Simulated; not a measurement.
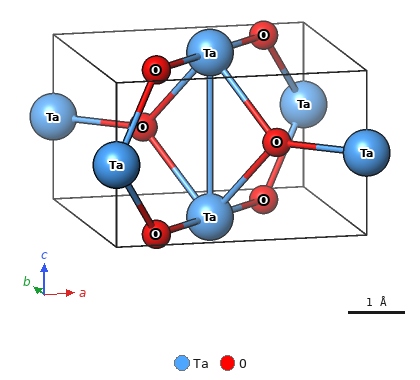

Figure 1. The structure (ball-and-stick view of the cell of the calculation, seen slightly off an axis). An atom can appear more than once, as a periodic image. Near neighbours in the periodic cell (some may lie outside the picture): Ta has 6 O at 1.88 to 2.06 Å and 2 Ta at 3.02 Å; O has 3 Ta at 1.88 to 2.06 Å.

## Single-point calculation, with input and output: TaO2

- system: TaO2 (P4₂/mnm, 6 atoms in the cell)
- method: DFT PBEsol, scalar-relativistic, plane waves, PAW, PAW set soft_1, no spin polarisation

The structure derives from a Materials Project entry. Figures and captions count atoms from 1; the log counts them from 0 in places.

### Input file
```yaml
crystal:
  lattice:
    - [4.6512876616, 0.0, 0.0]
    - [0.0, 4.6512876616, 0.0]
    - [0.0, 0.0, 3.0210113362]
  atoms:
    - { symbol: Ta, position: [0.0, 0.0, 0.5] }
    - { symbol: Ta, position: [0.5, 0.5, 0.0] }
    - { symbol: O, position: [0.7134820449, 0.2865179551, 0.5] }
    - { symbol: O, position: [0.2865179551, 0.7134820449, 0.5] }
    - { symbol: O, position: [0.2134820449, 0.2134820449, 0.0] }
    - { symbol: O, position: [0.7865179551, 0.7865179551, 0.0] }
basis:
  ecutwfc: 520.0
kpoints:
  mp_grid: { grid: [10, 10, 16] }
hamiltonian:
  xc: pbesol
  pseudopotentials: { kind: paw, paw: { folder: soft_1 } }
scf:
  occupations: { method: gaussian, width: 0.15 }
output:
  forces: true
  stress: true
  eigenvalues: true
  write_density: true
  write_potential: true
  elf: true
  volumetric_format: npy
```

Hardware: 4 threads of Arm Neoverse V2, 24 GiB of memory available, shared host.

Launched with:
```bash
dft run input.yaml --threads 4 --pin off --max-ram 8192MiB --backend cpu --events-out ev --progress --plain --runs-dir out
```

### Output
```
Warning: [file] the record states the generating functional pbe (its physics header spells it `PBE`), which answers neither for hamiltonian.xc's functional nor for the pbesol family's — results may be inconsistent (PPs are generated against a specific XC)
Warning: [file] the record states the generating functional pbe (its physics header spells it `PBE`), which answers neither for hamiltonian.xc's functional nor for the pbesol family's — results may be inconsistent (PPs are generated against a specific XC)
Engine: dft, aarch64-unknown-linux-gnu
Pseudopotentials: kind: paw
Pseudopotential: Ta, paw, valence charge 13, recommended cutoff 420 eV (normal), [file]
Pseudopotential: O, paw, valence charge 6, recommended cutoff 420 eV (normal), [file]
Functional definition: PBEsol
  exchange = pbesol_x
  correlation = pbesol_c
Crystal: 6 atoms, lattice volume = 65.358 Å³
Basis set: ecut = 520 eV, 1787 PW (Γ), exchange–correlation on 72×72×48 points (8 copies of the dense FFT grid, shifted against one another)
Bands: 31, of which v1, the nominal top of the filled ones, is band 25 counted from 1 (24 counted from 0)
Symmetry: 16 space group operations
Space group: P42/mnm (ITA 136), of the structure as read, at distance tolerance 4.0e-5 Å
k-points: 189 of 1600
Non-local potential: Ta, projectors of the file, l = 0: 3, l = 1: 2, l = 2: 2, l = 3: 1
Non-local potential: O, projectors of the file, l = 0: 2, l = 1: 2, l = 2: 1
PAW form: soft (Blöchl's): semilocal exchange-correlation on the pseudo side does not see the compensation charge
PAW frozen core: Ta, regenerated for the run's functional, and the local potential with it (the file was generated under x = pbe(κ = 0.804, μ = 0.2195149727645171), c = pbe(β = 0.06672455060314922))
PAW frozen core: O, regenerated for the run's functional, and the local potential with it (the file was generated under x = pbe(κ = 0.804, μ = 0.2195149727645171), c = pbe(β = 0.06672455060314922))
PAW one-centre angular grid: Ta, 590 points (default); XC on 64 Gauss nodes
PAW one-centre angular grid: O, 110 points (default); XC on 64 Gauss nodes
Initial density: superposition of atomic densities (chi_scale 0.1, normalization cell, long waves kept (reshape's long-wave potential 0.00 eV rms))
Initial wavefunctions: pseudopotential atomic-orbital guess
Functional: x = pbesol(κ = 0.804, μ = 0.12345679012345678), c = pbesol(β = 0.046)
SCF iter   1: F=—  HF=-21863.431964 eV  |F-HF|=—  |Δ(HF+E_count)|=         —  Δρ=6.00e-2  dr2=1.79e0  ethr=3.10e-3  ⟨swp⟩=5.1  Hψ=24827  notcnv=0
preconditioner: auto → Kerker (q_TF=auto, 2.609 Å⁻¹)  [metal: Δε(μ)=0.002 eV  Ē_g=11.871 eV  σ=0.150 eV  W_gap=0.01  n_scr=18 (ndim 8)  ℏωp=26.8 eV  f_vac=0.000  D(μ)=2.89/eV (n_scr^D=30)]
SCF iter   2: F=—  HF=-21863.241672 eV  |F-HF|=—  |Δ(HF+E_count)|=   1.90e-1  Δρ=3.52e-2  dr2=7.00e-1  ethr=3.10e-3  ⟨swp⟩=2.0  Hψ=8247  notcnv=0  defer=122
SCF iter   3: F=—  HF=-21863.076589 eV  |F-HF|=—  |Δ(HF+E_count)|=   1.65e-1  Δρ=7.99e-3  dr2=6.00e-2  ethr=1.40e-3  ⟨swp⟩=3.0  Hψ=11423  notcnv=0  defer=136
SCF iter   4: F=—  HF=-21863.068449 eV  |F-HF|=—  |Δ(HF+E_count)|=   8.14e-3  Δρ=4.50e-3  dr2=1.36e-2  ethr=1.20e-4  ⟨swp⟩=2.1  Hψ=9382  notcnv=0  defer=136
SCF iter   5: F=—  HF=-21863.068957 eV  |F-HF|=—  |Δ(HF+E_count)|=   5.08e-4  Δρ=1.05e-3  dr2=6.77e-4  ethr=2.72e-5  ⟨swp⟩=2.2  Hψ=8476  notcnv=0  defer=136
SCF iter   6: F=—  HF=-21863.069325 eV  |F-HF|=—  |Δ(HF+E_count)|=   3.68e-4  Δρ=2.21e-4  dr2=3.74e-5  ethr=1.35e-6  ⟨swp⟩=2.0  Hψ=8087  notcnv=0  defer=136
SCF iter   7: F=—  HF=-21863.069356 eV  |F-HF|=—  |Δ(HF+E_count)|=   3.18e-5  Δρ=5.19e-5  dr2=1.46e-6  ethr=7.48e-8  ⟨swp⟩=2.0  Hψ=8170  notcnv=0  defer=136
SCF iter   8: F=-21863.069357 eV  HF=-21863.069357 eV  |F-HF|=1.89e-8  |Δ(HF+E_count)|=   9.55e-7  Δρ=7.44e-6  dr2=2.26e-8  ethr=2.00e-10  ⟨swp⟩=11.9  Hψ=45234  notcnv=0
SCF 1 converged in 8 iterations: F = -21863.069357 eV  dr2 = 2.26e-8
  greatest PAW one-centre occupation: 0.999 electrons in one spin orbital (limit 2), on the Ta atom at site 1 (counted from 0), in its partial waves of l = 0
SCF converged after 8 iterations
Free energy (F): -21863.069357 eV
Harris-Foulkes:  -21863.069357 eV  (|F-HF|=1.89e-8)
Internal energy: -21863.036351 eV  (E = F + TS)
E sigma→0 (E₀):  -21863.052854 eV
Entropy (-TS):   -0.033007 eV (-5.501 meV/atom)
Fermi energy:    15.443028 eV
--- Per-component energies (eV) ---
  E_band       = -282.144211
  E_kinetic    = 1468.651028
  E_local      = -2648.750687  (includes V_loc(G=0)·N_el)
  E_nonlocal   = 198.426442
  E_hartree    = 958.685206
  E_xc         = -921.439919
  E_vxc        = -831.143361  (∫ρ·V_xc dr)
  E_paw        = -16993.923232  (= ΣΔE_a)
  E_vpaw       = -386.699317  (= ΣTr[D̂ρ^β])
  E_aug_tail   = 0.000911  (compensation charges beyond the density's cutoff)
  E_ewald      = -3925.254677
  E_core_change = 0.568577  (= ΣΔE_core)
  E_smearing   = -0.033007  (= −TS)
  E_closure    = 0.000000  (closes the sum)
  Σ components = -21863.069357   (vs F -21863.069357, Δ=0.00e0)
--- Forces (eV/Å), atoms counted from 1 ---
  atom   1  Ta     0.00000000    -0.00000000     0.00000000
  atom   2  Ta     0.00000000     0.00000000     0.00000000
  atom   3  O     -1.38007000     1.38007000     0.00000000
  atom   4  O      1.38007000    -1.38007000     0.00000000
  atom   5  O     -1.38007000    -1.38007000     0.00000000
  atom   6  O      1.38007000     1.38007000     0.00000000
  max |Σ_I F_I| component: 6.66e-16 eV/Å
--- Stress (GPa, compression-positive) ---
       35.205036       0.000000       0.000000
        0.000000      35.205036       0.000000
        0.000000       0.000000      -0.219945
  P = ⅓ Tr σ = 23.3967 GPa (233.967 kbar)
--- Band table (eV; the first three rows and the last of 189) ---
  k-point 0: bands = ["-54.3378", "-54.3266", "-21.4051", "-21.4051", "-20.8636", "-20.8636", "-20.7690", "-20.6984", "-6.8785", "-5.8722", "-4.3763", "-4.3763", "5.0156", "5.3025", "5.9035", "7.6631", "7.6631", "9.3342", "9.3342", "9.5633", "10.5964", "10.8224", "10.8224", "11.4557", "13.8479", "14.4735", "15.7417", "16.2861", "16.2861", "17.9491", "19.7538"]
  k-point 1: bands = ["-54.3366", "-54.3256", "-21.4012", "-21.4012", "-20.8599", "-20.8599", "-20.7951", "-20.7265", "-6.8319", "-5.8427", "-4.4055", "-4.4055", "5.0931", "5.3568", "5.9493", "7.6034", "7.6034", "9.4127", "9.4165", "9.4165", "10.4191", "10.7543", "10.7543", "11.4077", "13.9712", "14.6185", "15.7435", "16.2731", "16.2731", "18.0999", "19.6956"]
  k-point 2: bands = ["-54.3331", "-54.3228", "-21.3901", "-21.3901", "-20.8687", "-20.8491", "-20.8491", "-20.8056", "-6.6983", "-5.7601", "-4.4883", "-4.4883", "5.3165", "5.5109", "6.0858", "7.4714", "7.4714", "9.0211", "9.6112", "9.6112", "9.9718", "10.5558", "10.5558", "11.2599", "14.2995", "14.9951", "15.7589", "16.2697", "16.2697", "18.5261", "19.5254"]
  k-point 188: bands = ["-54.3029", "-54.3029", "-21.4014", "-21.4014", "-21.3087", "-21.3087", "-20.7628", "-20.7628", "-5.2726", "-5.2726", "-5.2152", "-5.2152", "6.4750", "6.4750", "6.6478", "6.6478", "7.5755", "7.5755", "8.7968", "8.7968", "9.7310", "9.7310", "10.8732", "10.8732", "16.3652", "16.3652", "16.4997", "16.4997", "18.0651", "18.0651", "20.9797"]
```

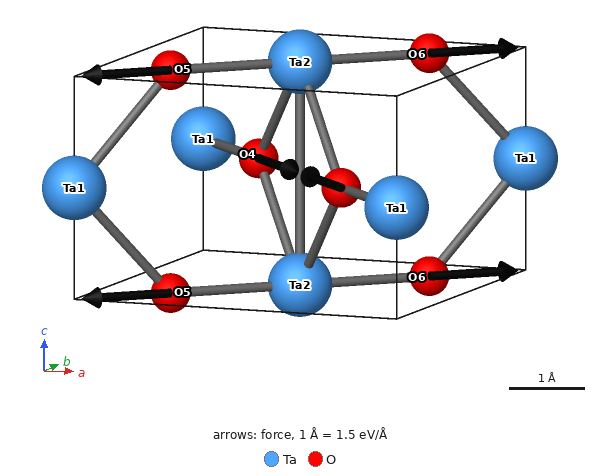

Figure 2. Forces on the atoms as black arrows (ball-and-stick view of the cell of the calculation, seen slightly off an axis; atoms are numbered from 1 in the order of the input). The largest act on all 4 O atoms (1.95 eV/Å). The geometry is not a stationary point of this energy.

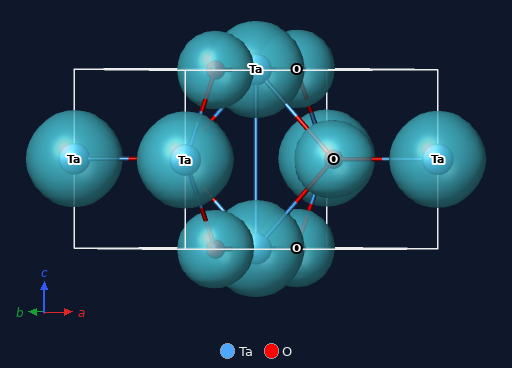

Figure 3. Isosurface of the valence pseudo-density at 1.5 e/Å³ (cyan), seen at an oblique angle. Sticks mark near contacts. The outline is the cell set on symmetry axes. At this value the density breaks into separate islands; it holds about 60 % of the electrons treated as valence (semicore included). It is pinched off along the Ta–O (1.88 Å), Ta–Ta (3.02 Å) and Ta–O (2.06 Å) contacts. On the grid the lowest density along these lines, outside the cores, is 1.1 e/Å³ (Ta–O, 1.88 Å), 0.28 e/Å³ (Ta–Ta, 3.02 Å) and 0.69 e/Å³ (Ta–O, 2.06 Å). In a PAW calculation such maps are meaningful between the atoms, not at the nuclei.

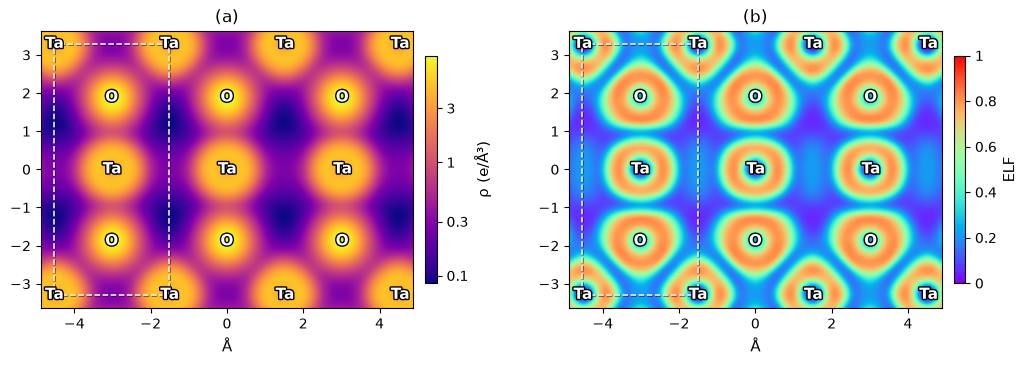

Figure 4. (a) valence electron density; (b) ELF on the (11̄0) plane of the conventional cell. Ta–O (1.88 Å): the density is about 1.1 e/Å³ at the midpoint; the ELF peaks at about 0.80 in the valence shell of O, 0.5 Å from its nucleus, and drops to about 0.25 between the two atoms (a polar contact without a shared pair, in a metal). Ta–Ta (3.02 Å): ρ is about 0.28 e/Å³ halfway; the ELF is about 0.20 at the midpoint (no shared electron pair). Ta–O (2.06 Å): ρ at the midpoint is about 0.7 e/Å³; the ELF peaks at about 0.80 in the valence shell of O, 0.6 Å from its nucleus, and drops to about 0.15 between the two atoms; no shared pair; the contact is polar. Away from the nuclei the density in this plane falls to 0.09 e/Å³ at its lowest. The strong features right at Ta lie inside the PAW spheres (semicore, d or f shells) and say nothing about bonding.

### Results in brief

| quantity | value |
| --- | --- |
| outcome | converged |
| space group (tolerance 0.01 Å) | P4₂/mnm (136) |
| electrons treated | 50 |
| free energy | −21863.0694 eV |
| Fermi energy | 15.443 eV |
| gap on the k-point mesh | none (metallic) |
| pressure | 23.40 GPa |
| largest force (length of the vector) | 1.952 eV/Å |
| wall time | 9 s (CPU time 35 s) |
| peak memory | 0.64 GiB |

### Notes

The program warns: the PAW datasets were made with another functional. Spin–orbit coupling is left out, which matters for Ta.
